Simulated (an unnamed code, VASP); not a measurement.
## LiBr in two plane-wave programs

Aim: how closely do two programs agree when they are given the same cell, functional and k mesh?

Program: the unnamed code. Level of theory: plane waves, with VASP 6.6.1 beside it; band structure at HSE06, spin-orbit coupling. Results are calculated unless marked as measured.

### 1. The starting structure

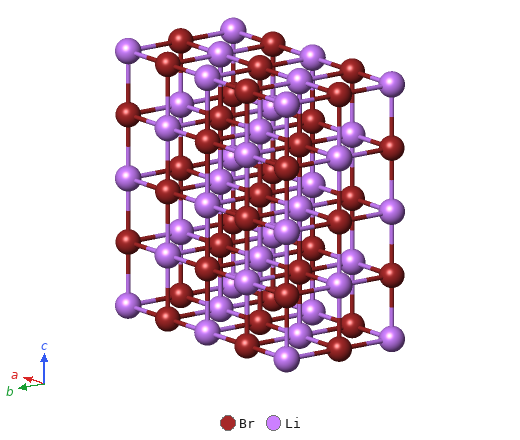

The starting structure, seen from a free direction (bromine red, lithium purple). 2×1×2 cells are drawn. This picture shows the conventional cell, with its axes. Some periodic images of atoms are drawn too.

### 2. VASP: band structure, HSE06, spin-orbit coupling

Levels along a path test the potential and the projectors away from the mesh points.

Lines of VASP's logs that name or quote its potential files are left out.

Contents of INCAR:

```
SYSTEM = LiBr
PREC = Accurate
ENCUT = 580
EDIFF = 1E-06
NELM = 100
ISMEAR = 0
SIGMA = 0.03
LREAL = .FALSE.
ALGO = Normal
LHFCALC = .TRUE.
AEXX = 0.25
GGA = PE
HFSCREEN = 0.2
LASPH = .TRUE.
LNONCOLLINEAR = .TRUE.
MAGMOM = 0 0 0 0 0 0
NBANDS = 22
GGA_COMPAT = .FALSE.
LSORBIT = .TRUE.
PRECFOCK = Fast
LORBIT = 11
LWAVE = .FALSE.
LCHARG = .FALSE.
KPAR = 4
```

Contents of POSCAR:

```
LiBr
1.0
    0.0000000000      2.7506500000      2.7506500000
    2.7506500000      0.0000000000      2.7506500000
    2.7506500000      2.7506500000      0.0000000000
Br Li
1 1
Direct
    0.5000000000      0.5000000000      0.5000000000
    0.0000000000      0.0000000000      0.0000000000
```

Contents of KPOINTS:

```
Automatic mesh
0
Gamma
5 5 5
0 0 0
```

Contents of KPOINTS_OPT:

```
Line mode
10
Line-mode
Reciprocal
  0.00000000   0.00000000   0.00000000 GAMMA
  0.50000000   0.00000000   0.50000000 X

  0.50000000   0.00000000   0.50000000 X
  0.50000000   0.25000000   0.75000000 W

  0.50000000   0.25000000   0.75000000 W
  0.37500000   0.37500000   0.75000000 K

  0.37500000   0.37500000   0.75000000 K
  0.00000000   0.00000000   0.00000000 GAMMA

  0.00000000   0.00000000   0.00000000 GAMMA
  0.50000000   0.50000000   0.50000000 L

  0.50000000   0.50000000   0.50000000 L
  0.62500000   0.25000000   0.62500000 U

  0.62500000   0.25000000   0.62500000 U
  0.50000000   0.25000000   0.75000000 W

  0.50000000   0.25000000   0.75000000 W
  0.50000000   0.50000000   0.50000000 L

  0.50000000   0.50000000   0.50000000 L
  0.37500000   0.37500000   0.75000000 K

  0.62500000   0.25000000   0.62500000 U
  0.50000000   0.00000000   0.50000000 X
```

The projector-augmented-wave data sets are Br and Li_sv (PBE family, release 64).

The run is started by

```
> mpirun -np 4 vasp_ncl
```

Numbers of over 12 decimals in the logs are rounded to 6 here.

Output:

```text
[banner, memory and clock lines left out]
running    4 mpi-ranks, on    1 nodes
 distrk:  each k-point on    1 cores,    4 groups
 distr:  one band on    1 cores,    1 groups

 POSCAR found type information on POSCAR BrLi
 POSCAR found :  2 types and       2 ions
 LDA part: xc-table for (Slater+PW92), standard interpolation
 found WAVECAR, reading the header
 POSCAR, INCAR and KPOINTS ok, starting setup
 FFT: planning ... GRIDC
 FFT: planning ... GRID_SOFT
 FFT: planning ... GRID
 reading WAVECAR
 the WAVECAR file was read successfully
 initial charge from wavefunction
 entering main loop
       N       E                     dE             d eps       ncg     rms          rms(c)
DAV:   1    -0.763951295706E+01   -0.76395E+01   -0.47957E-01   606   0.567E+00    0.110E+00
DAV:   2    -0.764454385152E+01   -0.50309E-02   -0.15811E-02   512   0.111E+00    0.737E-01
DAV:   3    -0.764255806233E+01    0.19858E-02   -0.73025E-04   560   0.247E-01    0.443E-01
DAV:   4    -0.764196151848E+01    0.59654E-03   -0.43668E-04   638   0.143E-01    0.266E-01
DAV:   5    -0.764181506896E+01    0.14645E-03   -0.11245E-04   698   0.745E-02    0.159E-01
DAV:   6    -0.764177752757E+01    0.37541E-04   -0.29787E-05   726   0.410E-02    0.940E-02
DAV:   7    -0.764176844550E+01    0.90821E-05   -0.96785E-06   664   0.248E-02    0.551E-02
DAV:   8    -0.764176674438E+01    0.17011E-05   -0.31134E-06   618   0.153E-02    0.321E-02
DAV:   9    -0.764176663763E+01    0.10676E-06   -0.10498E-06   458   0.987E-03
   1 F= -.76417666E+01 E0= -.76417666E+01  d E =-.159573E-26  mag=    -0.0000    -0.0000    -0.0000
 Start KPOINTS_OPT (optional k-point list driver)
k-point batch [1-10\100]
       N       E                     dE             ncg
DAV:   1    -0.629383291203E+03   -0.22368E+04      440
DAV:   2    -0.126515993495E+04   -0.63578E+03      542
DAV:   3    -0.134053881638E+04   -0.75379E+02      868
DAV:   4    -0.134206033334E+04   -0.15215E+01      530
DAV:   5    -0.134209947059E+04   -0.39137E-01      672
DAV:   6    -0.134209982457E+04   -0.35398E-03      544
DAV:   7    -0.134209983354E+04   -0.89738E-05      640
DAV:   8    -0.134209983371E+04   -0.17178E-06      454
[...]
k-point batch [91-100\100]
       N       E                     dE             ncg
DAV:   1    -0.751070325641E+03   -0.46459E+04      440
DAV:   2    -0.132524371178E+04   -0.57417E+03      538
DAV:   3    -0.138713681328E+04   -0.61893E+02      824
DAV:   4    -0.138858401160E+04   -0.14472E+01      528
DAV:   5    -0.138862154460E+04   -0.37533E-01      676
DAV:   6    -0.138862180781E+04   -0.26321E-03      578
DAV:   7    -0.138862181317E+04   -0.53587E-05      602
DAV:   8    -0.138862181336E+04   -0.18417E-06      428
```

OUTCAR, selected parts (step 2):

```text
ion  position               nearest neighbor table
   1  0.500  0.500  0.500-
   2  0.000  0.000  0.000-

  LATTYP: Found a face centered cubic cell.
 ALAT       =     5.5013000000

 Subroutine GETGRP returns: Found 48 space group operations
 (whereof 48 operations were pure point group operations)

The static configuration has the point symmetry O_h .

 Found     10 irreducible k-points:

   k-points           NKPTS =     10   k-points in BZ     NKDIM =    125   number of bands    NBANDS=     22

   dimension x,y,z NGX =    32 NGY =   32 NGZ =   32
   dimension x,y,z NGXF=    64 NGYF=   64 NGZF=   64

   ENCUT  =  580.0 eV  42.63 Ry    6.53 a.u.   7.64  7.64  7.64*2*pi/ulx,y,z

   NELECT =      10.0000    total number of electrons

 k-points in reciprocal lattice and weights: Automatic mesh
   0.00000000  0.00000000  0.00000000       0.008
   0.20000000  0.00000000  0.00000000       0.064
   0.40000000  0.00000000  0.00000000       0.064
   0.20000000  0.20000000  0.00000000       0.048
   0.40000000  0.20000000  0.00000000       0.192
  -0.40000000  0.20000000  0.00000000       0.192
  -0.20000000  0.20000000  0.00000000       0.096
   0.40000000  0.40000000  0.00000000       0.048
  -0.40000000  0.40000000  0.00000000       0.096
  -0.40000000  0.40000000  0.20000000       0.192

  exchange ACFDT corr.  =         0.00000000  see jH, gK, PRB 81, 115126

 average (electrostatic) potential at core
       1 -59.8196       2 -57.6201

 E-fermi :  -0.1311

 k-point     1 :       0.0000    0.0000    0.0000
  band No.  band energies     occupation
    ...
      6      -0.9214      1.00000
      7      -0.3505      1.00000
      8      -0.3505      1.00000
      9      -0.3505      1.00000
     10      -0.3505      1.00000
     11       5.6365      0.00000
     12       5.6365      0.00000
     13      11.2903      0.00000
     14      11.2903      0.00000
     15      11.2903      0.00000
    ...

 k-point     2 :       0.2000    0.0000    0.0000
  band No.  band energies     occupation
    ...
      6      -1.9008      1.00000
      7      -0.7854      1.00000
      8      -0.7854      1.00000
      9      -0.4599      1.00000
     10      -0.4599      1.00000
     11       6.5884      0.00000
     12       6.5884      0.00000
     13      10.3341      0.00000
     14      10.3341      0.00000
     15      10.4828      0.00000
    ...

 k-point     3 :       0.4000    0.0000    0.0000
  band No.  band energies     occupation
    ...
      6      -3.4358      1.00000
      7      -0.9746      1.00000
      8      -0.9746      1.00000
      9      -0.6205      1.00000
     10      -0.6205      1.00000
     11       6.4007      0.00000
     12       6.4007      0.00000
     13       9.0725      0.00000
     14       9.0725      0.00000
     15       9.0744      0.00000
    ...

  energy-cutoff  :      580.00
  volume of cell :       41.62
      direct lattice vectors                 reciprocal lattice vectors
     0.000000000  2.750650000  2.750650000    -0.181775217  0.181775217  0.181775217
     2.750650000  0.000000000  2.750650000     0.181775217 -0.181775217  0.181775217
     2.750650000  2.750650000  0.000000000     0.181775217  0.181775217 -0.181775217

 POSITION                                       TOTAL-FORCE (eV/Angst)
 -----------------------------------------------------------------------------------
      2.75065      2.75065      2.75065        -0.000000      0.000000     -0.000000
      0.00000      0.00000      0.00000         0.000000      0.000000      0.000000
 -----------------------------------------------------------------------------------
    total drift:                                0.000000     -0.000001      0.000001

  FREE ENERGIE OF THE ION-ELECTRON SYSTEM (eV)
  ---------------------------------------------------
  free  energy   TOTEN  =        -7.6417666376 eV

  energy  without entropy=       -7.6417666376  energy(sigma->0) =       -7.64176664

 Spin-Orbit-Coupling matrix elements
 Ion:    1  E_soc:     -0.0487304
 Ion:    2  E_soc:     -0.0000005

 total charge
# of ion       s       p       d       tot
------------------------------------------
    1        1.596   3.348   0.004   4.948
    2        2.003   0.032   0.000   2.035
--------------------------------------------------
tot          3.599   3.381   0.004   6.984

 magnetization (x)
# of ion       s       p       d       tot
------------------------------------------
    1        0.000   0.000   0.000   0.000
    2        0.000   0.000   0.000   0.000
--------------------------------------------------
tot          0.000   0.000   0.000   0.000

 magnetization (y)
# of ion       s       p       d       tot
------------------------------------------
    1        0.000   0.000  -0.000   0.000
    2        0.000  -0.000   0.000   0.000
--------------------------------------------------
tot          0.000  -0.000  -0.000   0.000

 magnetization (z)
# of ion       s       p       d       tot
------------------------------------------
    1        0.000   0.000  -0.000  -0.000
    2        0.000   0.000   0.000   0.000
--------------------------------------------------
tot          0.000   0.000  -0.000  -0.000

[... 3 further parts left out ...]
```

[end of part 1 of 2]

[Lines on the potential files, build, host, timing and source positions are cut from VASP's logs without a mark.]

[Logs are printed without paths, hosts, clocks, repeated set-up lines and the standing remarks that a program may print on its own settings, such as how far it seeks lower states.]

[Hosts, paths, dates, database ids (printed as entryN), source tags and the programs' standing remarks are cut or masked in the printed files.]
